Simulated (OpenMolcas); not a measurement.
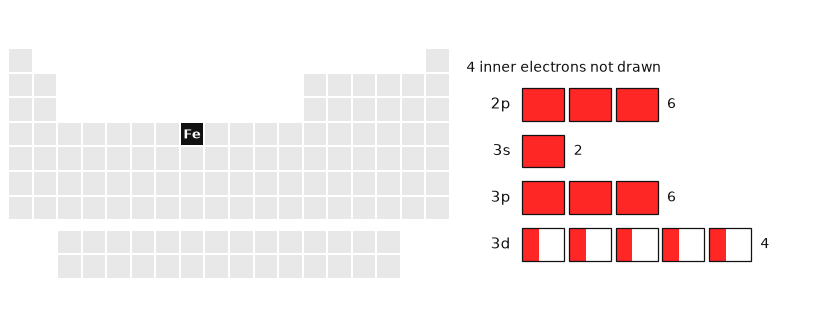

Left, the place of iron in the periodic table; right, the outer shells of the leading configuration of the lowest level: a box for each of the 2l + 1 orbitals, shaded by the share of the shell that is filled, with the electron count at the right.

Multiconfigurational calculation: Fe⁴⁺ (part 1 of 2)

System: Fe⁴⁺, among 6 point charges of −1 e at 1.89 Å, tetragonal octahedron (D4h), axial distortion 1.01, whose field is part of the energies.
Method: state-averaged CASSCF, active space 4 electrons in the shell 3d, basis ANO-RCC-VDZP, DKH2 scalar Hamiltonian, spin-orbit coupling by RASSI with atomic mean-field integrals (OpenMolcas).

Log (extracts):
```
--- SEWARD ---
Basis set label: FE.ANO-RCC...5S4P2D1F.

      Electronic valence basis set:
      ------------------
      Associated Effective Charge  26.000000 au
      Associated Actual Charge     26.000000 au
      Nuclear Model: Point charge

      Shell  nPrim  nBasis  Cartesian Spherical Contaminant
         s      21       5        X
         p      15       4        X
         d      10       2                 X
         f       6       1                 X
                  Relativistic Douglas-Kroll-Hess integrals:
                    - DKH order of Hamiltonian: 2
                    - DKH order of Properties : 0
                  Atomic mean-field integrals
--- RASSCF ---
Wave function specifications:
      -----------------------------

      Number of closed shell electrons          18
      Number of electrons in active shells       4
      Max number of holes in RAS1 space          0
      Max nr of electrons in RAS3 space          0
      Number of inactive orbitals                9
      Number of active orbitals                  5
      Number of secondary orbitals              20
      Spin quantum number                      2.0
      State symmetry                             1
Orbital specifications:
      -----------------------

      Symmetry species                           1   2
                                                ag  au
      Frozen orbitals                            0   0
      Inactive orbitals                          3   6
      Active orbitals                            5   0
      RAS1 orbitals                              0   0
      RAS2 orbitals                              5   0
      RAS3 orbitals                              0   0
      Secondary orbitals                         7  13
      Deleted orbitals                           0   0
      Number of basis functions                 15  19
      Number of CSFs                             5
      Number of root(s) required                 5
      Iter CI   SX   CI       RASSCF       Energy    max ROT     max BLB   max BLB  Level Ln srch  Step   QN
          iter iter root      energy       change     param      element    value   shift minimum  type update
 Nr of preliminary CI iterations:   1
      Total energies have been shifted. Add                -1000.00 au
        1   1    5    0  -273.60741303    0.00E+00  -2.34E-01*   4  10 2 -6.49E-01*  0.00   0.00    SX    NO
        2   1    5    0  -274.17832383   -5.71E-01*  2.43E-02    6  12 2  2.37E-01*  0.00   0.00    SX    NO
        3   1    5    0  -274.19421072   -1.59E-02*  2.08E-02    4  10 2 -3.61E-02*  0.00   0.00    SX    NO
        4   1    4    0  -274.19588248   -1.67E-03*  8.82E-03    6  12 2  2.25E-02*  0.00   0.00    SX    NO
        5   1    4    0  -274.19621647   -3.34E-04* -2.84E-03    4  10 2 -9.90E-03*  0.00   0.68    QN   YES
        6   1    3    0  -274.19631122   -9.48E-05* -5.92E-05    5  11 2 -1.00E-04*  0.00   1.02    QN   YES
        7   1    2    0  -274.19631125   -2.93E-08* -7.06E-07    6  12 2  5.34E-06   0.00   1.00    QN   YES
        8   1    2    0  -274.19631125   -1.71E-11   1.70E-07    6  12 2  4.37E-07   0.00   1.10    QN   YES
      Convergence after  8 iterations
        9   1    2    0  -274.19631125   -2.27E-12   1.70E-07    6  10 1  8.49E-08   0.00   1.10    QN   YES
      Natural orbitals and occupation numbers for root  1
      sym 1:   1.000000   1.000000   0.000000   1.000000   1.000000
      Natural orbitals and occupation numbers for root  2
      sym 1:   1.000000   1.000000   0.000000   1.000000   1.000000
      Natural orbitals and occupation numbers for root  3
      sym 1:   0.000000   1.000000   1.000000   1.000000   1.000000
::    RASSCF root number  1 Total energy:  -1274.20048752
::    RASSCF root number  2 Total energy:  -1274.19970308
::    RASSCF root number  3 Total energy:  -1274.19408419
::    RASSCF root number  4 Total energy:  -1274.19364074
::    RASSCF root number  5 Total energy:  -1274.19364074
--- RASSCF ---
Wave function specifications:
      -----------------------------

      Number of closed shell electrons          18
      Number of electrons in active shells       4
      Max number of holes in RAS1 space          0
      Max nr of electrons in RAS3 space          0
      Number of inactive orbitals                9
      Number of active orbitals                  5
      Number of secondary orbitals              20
      Spin quantum number                      1.0
      State symmetry                             1
Orbital specifications:
      -----------------------

      Symmetry species                           1   2
                                                ag  au
      Frozen orbitals                            0   0
      Inactive orbitals                          3   6
      Active orbitals                            5   0
      RAS1 orbitals                              0   0
      RAS2 orbitals                              5   0
      RAS3 orbitals                              0   0
      Secondary orbitals                         7  13
      Deleted orbitals                           0   0
      Number of basis functions                 15  19
      Number of CSFs                            45
      Number of root(s) required                45
      Iter CI   SX   CI       RASSCF       Energy    max ROT     max BLB   max BLB  Level Ln srch  Step   QN
          iter iter root      energy       change     param      element    value   shift minimum  type update
 Nr of preliminary CI iterations:   1
      Total energies have been shifted. Add                -1000.00 au
        1   1    4    0  -274.00952651    0.00E+00  -1.42E-02    5  12 1 -1.72E-02*  0.00   0.00    SX    NO
        2   1    4    0  -274.01034149   -8.15E-04*  4.44E-03    6  10 2 -1.38E-02*  0.00   0.00    SX    NO
        3   1    4    0  -274.01044242   -1.01E-04*  2.19E-03    6  10 2  5.22E-03*  0.00   0.00    SX    NO
        4   1    4    0  -274.01046276   -2.03E-05*  9.86E-04    6  10 2 -2.47E-03*  0.00   0.00    SX    NO
        5   1    3    0  -274.01046701   -4.25E-06*  3.09E-04    6  10 2  1.12E-03*  0.00   0.69    QN   YES
        6   1    2    0  -274.01046812   -1.12E-06* -3.00E-07    5  11 2  1.04E-06   0.00   1.00    QN   YES
        7   1    1    0  -274.01046812    6.82E-13  -3.48E-11    5   8 2  2.83E-08   0.00   0.20    QN   YES
      Convergence after  7 iterations
        8   1    1    0  -274.01046812   -2.73E-12  -3.48E-11    5   8 2  2.83E-08   0.00   0.20    QN   YES
      Natural orbitals and occupation numbers for root  1
      sym 1:   0.408014   0.983735   0.282945   0.991667   1.333639
      Natural orbitals and occupation numbers for root  2
      sym 1:   0.991667   1.333639   0.408014   0.282945   0.983735
      Natural orbitals and occupation numbers for root  3
      sym 1:   1.331239   0.985141   0.263835   0.434643   0.985141
::    RASSCF root number  1 Total energy:  -1274.07981118
::    RASSCF root number  2 Total energy:  -1274.07981118
::    RASSCF root number  3 Total energy:  -1274.07973322
::    RASSCF root number  4 Total energy:  -1274.07781913
::    RASSCF root number  5 Total energy:  -1274.07754549
::    RASSCF root number  6 Total energy:  -1274.07387707
::    RASSCF root number  7 Total energy:  -1274.07387707
::    RASSCF root number  8 Total energy:  -1274.07386783
::    RASSCF root number  9 Total energy:  -1274.07289665
::    RASSCF root number 10 Total energy:  -1274.07276197
::    RASSCF root number 11 Total energy:  -1274.07276197
::    RASSCF root number 12 Total energy:  -1274.06230566
::    RASSCF root number 13 Total energy:  -1274.06230566
::    RASSCF root number 14 Total energy:  -1274.06224872
::    RASSCF root number 15 Total energy:  -1274.05971879
::    RASSCF root number 16 Total energy:  -1274.05720301
::    RASSCF root number 17 Total energy:  -1274.05711558
::    RASSCF root number 18 Total energy:  -1274.05711558
::    RASSCF root number 19 Total energy:  -1274.05233689
::    RASSCF root number 20 Total energy:  -1274.05219864
::    RASSCF root number 21 Total energy:  -1274.05219864
::    RASSCF root number 22 Total energy:  -1274.04738593
::    RASSCF root number 23 Total energy:  -1274.04437170
::    RASSCF root number 24 Total energy:  -1274.04431353
::    RASSCF root number 25 Total energy:  -1274.04431353
::    RASSCF root number 26 Total energy:  -1274.04387077
::    RASSCF root number 27 Total energy:  -1274.04382273
::    RASSCF root number 28 Total energy:  -1274.03903449
::    RASSCF root number 29 Total energy:  -1274.03903449
::    RASSCF root number 30 Total energy:  -1274.03893406
--- RASSCF ---
Wave function specifications:
      -----------------------------

      Number of closed shell electrons          18
      Number of electrons in active shells       4
      Max number of holes in RAS1 space          0
      Max nr of electrons in RAS3 space          0
      Number of inactive orbitals                9
      Number of active orbitals                  5
      Number of secondary orbitals              20
      Spin quantum number                      0.0
      State symmetry                             1
Orbital specifications:
      -----------------------

      Symmetry species                           1   2
                                                ag  au
      Frozen orbitals                            0   0
      Inactive orbitals                          3   6
      Active orbitals                            5   0
      RAS1 orbitals                              0   0
      RAS2 orbitals                              5   0
      RAS3 orbitals                              0   0
      Secondary orbitals                         7  13
      Deleted orbitals                           0   0
      Number of basis functions                 15  19
      Number of CSFs                            50
      Number of root(s) required                50
      Iter CI   SX   CI       RASSCF       Energy    max ROT     max BLB   max BLB  Level Ln srch  Step   QN
          iter iter root      energy       change     param      element    value   shift minimum  type update
 Nr of preliminary CI iterations:   1
      Total energies have been shifted. Add                -1000.00 au
        1   1    4    0  -273.91802450    0.00E+00   5.38E-03    6  13 1 -6.87E-03*  0.00   0.00    SX    NO
        2   1    4    0  -273.91823704   -2.13E-04*  1.63E-03    4  12 2 -7.08E-03*  0.00   0.00    SX    NO
        3   1    4    0  -273.91826240   -2.54E-05*  8.09E-04    4  12 2  2.60E-03*  0.00   0.00    SX    NO
        4   1    3    0  -273.91826742   -5.01E-06* -3.59E-04    4  12 2 -1.23E-03*  0.00   0.00    SX    NO
        5   1    3    0  -273.91826844   -1.03E-06* -1.12E-04    4  12 2  5.50E-04*  0.00   0.69    QN   YES
        6   1    2    0  -273.91826871   -2.63E-07* -8.51E-08    1  12 2 -2.56E-07   0.00   1.00    QN   YES
        7   1    1    0  -273.91826871    2.27E-13   3.98E-12    4   9 2  2.56E-08   0.00   0.11    QN   YES
      Convergence after  7 iterations
        8   1    1    0  -273.91826871    0.00E+00   3.98E-12    4   9 2  2.56E-08   0.00   0.11    QN   YES
      Natural orbitals and occupation numbers for root  1
      sym 1:   1.214713   0.268239   1.214713   0.872612   0.429723
      Natural orbitals and occupation numbers for root  2
      sym 1:   1.342182   0.369007   0.979501   0.979501   0.329808
      Natural orbitals and occupation numbers for root  3
      sym 1:   1.345070   0.083569   0.933670   1.061946   0.575746
::    RASSCF root number  1 Total energy:  -1274.02009070
::    RASSCF root number  2 Total energy:  -1274.01980588
::    RASSCF root number  3 Total energy:  -1274.01963365
::    RASSCF root number  4 Total energy:  -1274.01963365
::    RASSCF root number  5 Total energy:  -1274.01911821
::    RASSCF root number  6 Total energy:  -1274.01715815
::    RASSCF root number  7 Total energy:  -1274.01325152
::    RASSCF root number  8 Total energy:  -1274.01325152
::    RASSCF root number  9 Total energy:  -1274.01322454
::    RASSCF root number 10 Total energy:  -1274.01316692
::    RASSCF root number 11 Total energy:  -1274.01303196
::    RASSCF root number 12 Total energy:  -1274.01294447
::    RASSCF root number 13 Total energy:  -1274.01294447
::    RASSCF root number 14 Total energy:  -1274.00837658
::    RASSCF root number 15 Total energy:  -1274.00833025
::    RASSCF root number 16 Total energy:  -1274.00833025
::    RASSCF root number 17 Total energy:  -1274.00317218
::    RASSCF root number 18 Total energy:  -1274.00285008
::    RASSCF root number 19 Total energy:  -1273.99929910
::    RASSCF root number 20 Total energy:  -1273.99906842
::    RASSCF root number 21 Total energy:  -1273.99906842
::    RASSCF root number 22 Total energy:  -1273.99632628
::    RASSCF root number 23 Total energy:  -1273.97137148
::    RASSCF root number 24 Total energy:  -1273.96213774
::    RASSCF root number 25 Total energy:  -1273.96177313
::    RASSCF root number 26 Total energy:  -1273.95435411
::    RASSCF root number 27 Total energy:  -1273.95435411
::    RASSCF root number 28 Total energy:  -1273.95399292
::    RASSCF root number 29 Total energy:  -1273.92078363
::    RASSCF root number 30 Total energy:  -1273.92043671
```

(Continued in part 2.) Outcome of the run: converged.

Time and hardware: the OpenMolcas run behind this took 22 s (wall time) on one thread of Arm Neoverse V1. Launch command: `OMP_NUM_THREADS=1 MOLCAS_MEM=1689 MOLCAS_PROJECT=a pymolcas a.inp > a.log`. The host was shared with other jobs, which can slow a run.
